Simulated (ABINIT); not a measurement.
# ZnSe (Stilleite): making up for missing bands

Aim: few bands, with and without a completion of the sum over empty states, for ZnSe (Stilleite).

Program: ABINIT 10.8.3. Level of theory: PBE and many-body steps on it, plane waves. Results are calculated unless marked as measured.

**1. Set-up**

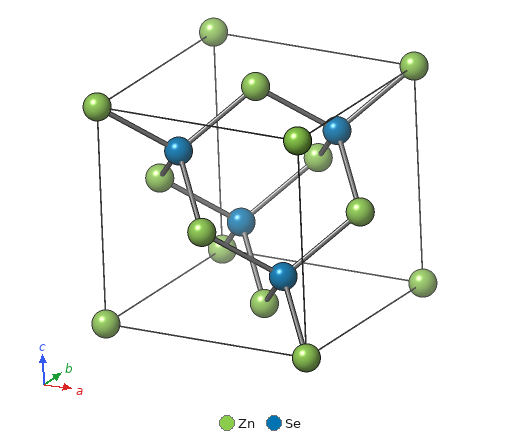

Start, viewed slightly off an axis; zinc green, selenium blue. This picture shows the conventional cell, with its axes. Bonds to atoms that aren't drawn are left out. Some periodic images of atoms are drawn too.

The cell and positions come from the Crystallography Open Database and are kept as given unless a step says otherwise.

**2. Empty states on the mesh, 4×4×4 mesh, 161 bands**

This step: ABINIT 10.8.3; DFT, PBE, plane waves, norm-conserving pseudopotentials.

The sums over transitions need many empty states on a uniform mesh; this step solves for them.

File run.abi:

```
acell 3*1.0 Angstrom
rprim 
  -0.000000000000 2.833800000000 2.833800000000
  2.833800000000 0.000000000000 2.833800000000
  2.833800000000 2.833800000000 -0.000000000000
ntypat 2
znucl 30 34
natom 2
typat 1 2
xred 
  0.000000000000 0.000000000000 0.000000000000
  0.250000000000 0.250000000000 0.250000000000
pp_dirpath "pseudos"
pseudos "Zn.upf, Se.upf"
ecut 39
ngkpt 4 4 4
nshiftk 1
shiftk 0 0 0
kptopt 1
chksymbreak 0
irdden 1
istwfk *1
nband 161
prtvol 0
optdriver 6
gwr_task "HDIAGO"
paral_kgb 0
occopt 1
indata_prefix "in"
outdata_prefix "out"
tmpdata_prefix "tmp"
```

Launch:

```console
OMP_NUM_THREADS=1 mpirun -n 4 abinit run.abi > log
```

Output:

```text
.Version 10.8.3 of ABINIT. v10.8.2 released Aug 2026.

 Symmetries : space group F-4 3 m (#216); Bravais cF (face-center cubic)
[... echo of the input left out ...]
== DATASET  1 ==================================================================
-   mpi_nproc: 4, omp_nthreads: 1 (-1 if OMP is not activated)

--- !DatasetInfo
iteration_state: {dtset: 1, }
dimensions: {natom: 2, nkpt: 8, mband: 161, nsppol: 1, nspinor: 1, nspden: 1, mpw: 3591, }
cutoff_energies: {ecut:  39.0, pawecutdg:  -1.0, }
[...]
Direct band gap semiconductor
 Fundamental gap:     1.288 (eV)
   VBM:     3.405 (eV) at k: [ 0.0000E+00,  0.0000E+00,  0.0000E+00]
   CBM:     4.693 (eV) at k: [ 0.0000E+00,  0.0000E+00,  0.0000E+00]
 Direct gap:         1.288 (eV) at k: [ 0.0000E+00,  0.0000E+00,  0.0000E+00]

== END DATASET(S) ==============================================================
================================================================================

 -outvars: echo values of variables after computation  --------
           etotal      0.0000000000E+00
            nband         161
             nkpt           8
          spgroup         216
 [... the other variables as echoed above ...]

 Calculation completed.
```

It took 48 s on 4 MPI ranks of Intel Xeon Platinum 8488C (Sapphire Rapids), shared host; peak memory 3 GiB; 3.2 min of CPU time.

This step gave:

| Quantity | Value |
| --- | --- |
| gap | 1.288 eV |
| k of the valence top | 0, 0, 0 |
| k of the conduction bottom | 0, 0, 0 |
| least direct gap | 1.288 eV |
| k points computed | 8 |
| lowest point of the top converged band, above the valence top | 110.4414 eV |

On this mesh the gap is 1.288 eV.

The density comes from a self-consistent run that is not shown.

**3. Screening, 4×4×4 mesh, 153 bands, screening to 190.5 eV**

The RPA dielectric matrix is built and inverted for each q.

This step: RPA screening on PBE, plane waves, norm-conserving pseudopotentials.

run.abi, as its differences from that of step 2:

```diff
@@ -20,10 +20,11 @@
 chksymbreak 0
-irdden 1
 istwfk *1
-nband 161
-prtvol 0
-optdriver 6
-gwr_task "HDIAGO"
-paral_kgb 0
 occopt 1
+irdwfk 1
+optdriver 3
+nband 153
+ecuteps 7
+inclvkb 2
+awtr 1
+symchi 1
 indata_prefix "in"
```

Output:

```text
.Version 10.8.3 of ABINIT. v10.8.2 released Aug 2026.

 Symmetries : space group F-4 3 m (#216); Bravais cF (face-center cubic)
[... echo of the input left out ...]
== DATASET  1 ==================================================================
-   mpi_nproc: 4, omp_nthreads: 1 (-1 if OMP is not activated)

--- !DatasetInfo
iteration_state: {dtset: 1, }
dimensions: {natom: 2, nkpt: 8, mband: 153, nsppol: 1, nspinor: 1, nspden: 1, mpw: 3591, }
cutoff_energies: {ecut:  39.0, pawecutdg:  -1.0, }
electrons: {nelect:   3.60000000E+01, charge:   0.00000000E+00, occopt:   1.00000000E+00, tsmear:   1.00000000E-02, }

 SCREENING: Calculation of the susceptibility and dielectric matrices

 Based on a program developped by R.W. Godby, V. Olevano, G. Onida, and L. Reining.
 Incorporated in ABINIT by V. Olevano, G.-M. Rignanese, and M. Torrent.
.Using double precision arithmetic ; gwpc =  8

[... cell and pseudopotentials left out ...]
--------------------------------------------------------------------------------

 ==== K-mesh for the wavefunctions ====
 Number of points in the irreducible wedge :     8
[... list of points left out ...]
 Together with 24 symmetry operations and time-reversal symmetry
 yields    64 points in the full Brillouin Zone.

 ==== Q-mesh for the screening function ====
 Number of points in the irreducible wedge :     8
[... list of points left out ...]
 Together with 24 symmetry operations and time-reversal symmetry
 yields    64 points in the full Brillouin Zone.

 setmesh: FFT mesh size selected  =    32x   32x   32
          total number of points  =        32768

 vcoul_init : cutoff-mode = AUXILIARY_FUNCTION
 q-points for optical limit:   1
     1)      0.000010    0.000020    0.000030

- screening: taking advantage of time-reversal symmetry
- Maximum band index for partially occupied states nbvw = 18
- Remaining bands to be divided among processors   nbcw = 135
- Number of bands treated by each node ~33

 Number of electrons calculated from density =   36.0000; Expected =   36.0000
 average of density, n =  0.117211
 r_s =    1.2676
 omega_plasma =   33.0248 [eV]

 calculating chi0 at frequencies [eV] :
  1    0.000000E+00    0.000000E+00
  2    0.000000E+00    3.302477E+01

--------------------------------------------------------------------------------
  q-point number  1        q = ( 0.000000, 0.000000, 0.000000) [r.l.u.]
--------------------------------------------------------------------------------
[... chi0 elements left out ...]
 For q-point:  0.000010 0.000020 0.000030
  dielectric constant =  14.0448
  dielectric constant without local fields =  15.0042

  Average fulfillment of the sum rule on Im[epsilon] for q-point    1 :     57.71  [%]
[... wings left out ...]
  q-point number  2        q = ( 0.250000, 0.000000, 0.000000) [r.l.u.]
--------------------------------------------------------------------------------
[... chi0 elements left out ...]
  Average fulfillment of the sum rule on Im[epsilon] for q-point    2 :     69.26  [%]

 [... 6 further q-points ...]
```

Run time: 55 s. Hardware: 4 MPI ranks; peak memory 1.3 GiB.

This step gave:

```yaml
eps_infinity_with_local_fields_on_this_mesh_along_the_program_s_q_direction: 14.04
the_same_without_local_fields: 15.00
plasma_frequency: 33.02 eV
plane_waves_in_the_screening_matrix: 283
```

Local fields lower ε∞ by 6 %. On a Γ-centred mesh this coarse the value itself is usually too large, while a short band sum pulls it down.

**4. 153 bands**

The self-energy is evaluated for the states that the input lists, and the levels follow from it, in one-shot runs by the linearised quasiparticle equation.

This step: G0W0 on PBE, plane waves, norm-conserving pseudopotentials.

run.abi, as its differences from that of step 3:

```diff
@@ -23,8 +23,15 @@
 irdwfk 1
-optdriver 3
+optdriver 4
 nband 153
+gwcalctyp 0
+ecutsigx 39
+symsigma 1
+nkptgw 1
+kptgw 
+  0.0000000000 0.0000000000 0.0000000000
+bdgw 
+  16 22
 ecuteps 7
-inclvkb 2
-awtr 1
-symchi 1
+irdscr 1
+ppmodel 1
 indata_prefix "in"
```

Output:

```text
.Version 10.8.3 of ABINIT. v10.8.2 released Aug 2026.

 Symmetries : space group F-4 3 m (#216); Bravais cF (face-center cubic)
[... echo of the input left out ...]
== DATASET  1 ==================================================================
-   mpi_nproc: 4, omp_nthreads: 1 (-1 if OMP is not activated)

--- !DatasetInfo
iteration_state: {dtset: 1, }
dimensions: {natom: 2, nkpt: 8, mband: 153, nsppol: 1, nspinor: 1, nspden: 1, mpw: 3591, }
cutoff_energies: {ecut:  39.0, pawecutdg:  -1.0, }
electrons: {nelect:   3.60000000E+01, charge:   0.00000000E+00, occopt:   1.00000000E+00, tsmear:   1.00000000E-02, }

 SIGMA: Calculation of the GW corrections

 Based on a program developped by R.W. Godby, V. Olevano, G. Onida, and L. Reining.
 Incorporated in ABINIT by V. Olevano, G.-M. Rignanese, and M. Torrent.
.Using double precision arithmetic ; gwpc =  8

[... cell and pseudopotentials left out ...]
--------------------------------------------------------------------------------

 ==== K-mesh for the wavefunctions ====
 Number of points in the irreducible wedge :     8
[... list of points left out ...]
 Together with 24 symmetry operations and time-reversal symmetry
 yields    64 points in the full Brillouin Zone.

 ==== Q-mesh for screening function ====
 Number of points in the irreducible wedge :     8
[... list of points left out ...]
 Together with 24 symmetry operations and time-reversal symmetry
 yields    64 points in the full Brillouin Zone.

 vcoul_init : cutoff-mode = AUXILIARY_FUNCTION
 q-points for optical limit:   1
     1)      0.000010    0.000020    0.000030
 setmesh: FFT mesh size selected  =    45x   45x   45
          total number of points  =        91125

 Number of electrons calculated from density =   36.0000; Expected =   36.0000
 average of density, n =  0.117211
 r_s =    1.2676
 omega_plasma =   33.0248 [eV]

 === KS Band Gaps ===
  >>>> For spin  1
   Minimum direct gap =   1.2881 [eV], located at k-point      :   0.0000  0.0000  0.0000
   Fundamental gap    =   1.2881 [eV], Top of valence bands at :   0.0000  0.0000  0.0000
                                       Bottom of conduction at :   0.0000  0.0000  0.0000
 SIGMA fundamental parameters:
 PLASMON POLE MODEL  1
 number of plane-waves for SigmaX                 3527
 number of plane-waves for SigmaC and W            283
 number of plane-waves for wavefunctions          3527
 number of bands                                   153
 number of independent spin polarizations            1
 number of spinorial components                      1
 number of k-points in IBZ                           8
 number of q-points in IBZ                           8
 number of symmetry operations                      24
 number of k-points in BZ                           64
 number of q-points in BZ                           64
 number of frequencies for dSigma/dE                 9
 frequency step for dSigma/dE [eV]                0.25
 number of omega for Sigma on real axis              0
 max omega for Sigma on real axis  [eV]           0.00
 zcut for avoiding poles [eV]                     0.10

 EPSILON^-1 parameters (SCR file):
 dimension of the eps^-1 matrix on file            283
 dimension of the eps^-1 matrix used               283
 number of plane-waves for wavefunctions          3527
 number of bands                                   153
 number of q-points in IBZ                           8
 number of frequencies                               2
 number of real frequencies                          1
 number of imag frequencies                          1

 matrix elements of self-energy operator (all in [eV])

 Perturbative Calculation

--- !SelfEnergy_ee
iteration_state: {dtset: 1, }
kpoint     : [   0.000,    0.000,    0.000, ]
spin       : 1
KS_gap     :    1.288
QP_gap     :    2.521
Delta_QP_KS:    1.233
data: !SigmaeeData |
     Band     E0 <VxcDFT>   SigX SigC(E0)      Z dSigC/dE  Sig(E)    E-E0       E
       16   3.405 -16.589 -20.446   2.207   0.799  -0.251 -17.908  -1.319   2.086
       17   3.405 -16.589 -20.446   2.207   0.799  -0.251 -17.908  -1.319   2.086
       18   3.405 -16.589 -20.446   2.207   0.799  -0.251 -17.908  -1.319   2.086
       19   4.693 -12.624  -8.875  -3.855   0.815  -0.226 -12.710  -0.086   4.607
       20   9.220 -10.891  -5.994  -4.454   0.813  -0.230 -10.531   0.360   9.580
       21   9.220 -10.891  -5.994  -4.454   0.813  -0.230 -10.531   0.360   9.580
       22   9.220 -10.891  -5.994  -4.454   0.813  -0.230 -10.531   0.360   9.580

== END DATASET(S) ==============================================================
================================================================================

 -outvars: echo values of variables after computation  --------
           etotal      0.0000000000E+00
            nband         153
             nkpt           8
          spgroup         216
 [... the other variables as echoed above ...]

 Calculation completed.
```

It took 9.5 s on 4 MPI ranks; peak memory 1.2 GiB.

This step gave:

| Property | Result |
| --- | --- |
| G0W0 gap on the points computed | 2.521 eV |
| starting gap on the mesh | 1.288 eV |
| k of the valence top | 0, 0, 0 |
| k of the conduction bottom | 0, 0, 0 |
| Z at the valence top | 0.799 |
| Z at the conduction bottom | 0.815 |
| least direct G0W0 gap on the computed points | 2.521 eV |

The gap on the mesh goes from 1.29 eV to 2.52 eV, a correction of +1.23 eV.

**5. Screening, 4×4×4 mesh, 30 bands, screening to 190.5 eV**

This step: RPA screening on PBE, plane waves, norm-conserving pseudopotentials.

run.abi, as its differences from that of step 4:

```diff
@@ -23,15 +23,8 @@
 irdwfk 1
-optdriver 4
-nband 153
-gwcalctyp 0
-ecutsigx 39
-symsigma 1
-nkptgw 1
-kptgw 
-  0.0000000000 0.0000000000 0.0000000000
-bdgw 
-  16 22
+optdriver 3
+nband 30
 ecuteps 7
-irdscr 1
-ppmodel 1
+inclvkb 2
+awtr 1
+symchi 1
 indata_prefix "in"
```

Output:

```text
.Version 10.8.3 of ABINIT. v10.8.2 released Aug 2026.

 Symmetries : space group F-4 3 m (#216); Bravais cF (face-center cubic)
[... echo of the input left out ...]
== DATASET  1 ==================================================================
-   mpi_nproc: 4, omp_nthreads: 1 (-1 if OMP is not activated)

--- !DatasetInfo
iteration_state: {dtset: 1, }
dimensions: {natom: 2, nkpt: 8, mband: 30, nsppol: 1, nspinor: 1, nspden: 1, mpw: 3591, }
cutoff_energies: {ecut:  39.0, pawecutdg:  -1.0, }
electrons: {nelect:   3.60000000E+01, charge:   0.00000000E+00, occopt:   1.00000000E+00, tsmear:   1.00000000E-02, }

 SCREENING: Calculation of the susceptibility and dielectric matrices

 Based on a program developped by R.W. Godby, V. Olevano, G. Onida, and L. Reining.
 Incorporated in ABINIT by V. Olevano, G.-M. Rignanese, and M. Torrent.
.Using double precision arithmetic ; gwpc =  8

[... cell and pseudopotentials left out ...]
--------------------------------------------------------------------------------

 ==== K-mesh for the wavefunctions ====
 Number of points in the irreducible wedge :     8
[... list of points left out ...]
 Together with 24 symmetry operations and time-reversal symmetry
 yields    64 points in the full Brillouin Zone.

 ==== Q-mesh for the screening function ====
 Number of points in the irreducible wedge :     8
[... list of points left out ...]
 Together with 24 symmetry operations and time-reversal symmetry
 yields    64 points in the full Brillouin Zone.

 setmesh: FFT mesh size selected  =    32x   32x   32
          total number of points  =        32768

 vcoul_init : cutoff-mode = AUXILIARY_FUNCTION
 q-points for optical limit:   1
     1)      0.000010    0.000020    0.000030

- screening: taking advantage of time-reversal symmetry
- Maximum band index for partially occupied states nbvw = 18
- Remaining bands to be divided among processors   nbcw = 12
- Number of bands treated by each node ~3

 Number of electrons calculated from density =   36.0000; Expected =   36.0000
 average of density, n =  0.117211
 r_s =    1.2676
 omega_plasma =   33.0248 [eV]

 calculating chi0 at frequencies [eV] :
  1    0.000000E+00    0.000000E+00
  2    0.000000E+00    3.302477E+01

--------------------------------------------------------------------------------
  q-point number  1        q = ( 0.000000, 0.000000, 0.000000) [r.l.u.]
--------------------------------------------------------------------------------
[... chi0 elements left out ...]
 For q-point:  0.000010 0.000020 0.000030
  dielectric constant =  13.8231
  dielectric constant without local fields =  14.8999

  Average fulfillment of the sum rule on Im[epsilon] for q-point    1 :     11.60  [%]
[... wings left out ...]
  q-point number  2        q = ( 0.250000, 0.000000, 0.000000) [r.l.u.]
--------------------------------------------------------------------------------
[... chi0 elements left out ...]
  Average fulfillment of the sum rule on Im[epsilon] for q-point    2 :     23.16  [%]

 [... 6 further q-points ...]
```

Run time: 7.3 s. Hardware: 4 MPI ranks; peak memory 0.75 GiB; 28 s of CPU time.

This step gave:

```yaml
eps_infinity_with_local_fields_on_this_mesh_along_the_program_s_q_direction: 13.82
the_same_without_local_fields: 14.90
plasma_frequency: 33.02 eV
plane_waves_in_the_screening_matrix: 283
```

(Part 1 of 2 ends here.)

[Paths, hosts, dates, memory and timing lines, banners, echoed tables and standing remarks are left out of the program output.]

[Logs are printed without paths, hosts, clocks, repeated set-up lines and the standing remarks that a program may print on its own settings, such as how far it seeks lower states.]

[Runs of the session that timed out or met a known fault of the program may be left out.]

[Hosts, paths, dates, database ids (printed as entryN), source tags and the programs' standing remarks are cut or masked in the printed files.]

[G0W0 gaps are taken among the corrected bands and points alone; a level outside them can change the order at an edge.]

[Where the unnamed code stands beside ABINIT at settings called matched, ABINIT's density can come from a denser mesh and the files from another edition; pairs whose starting gaps differed by over 0.03 eV were left out, so agreement reads better than it is.]
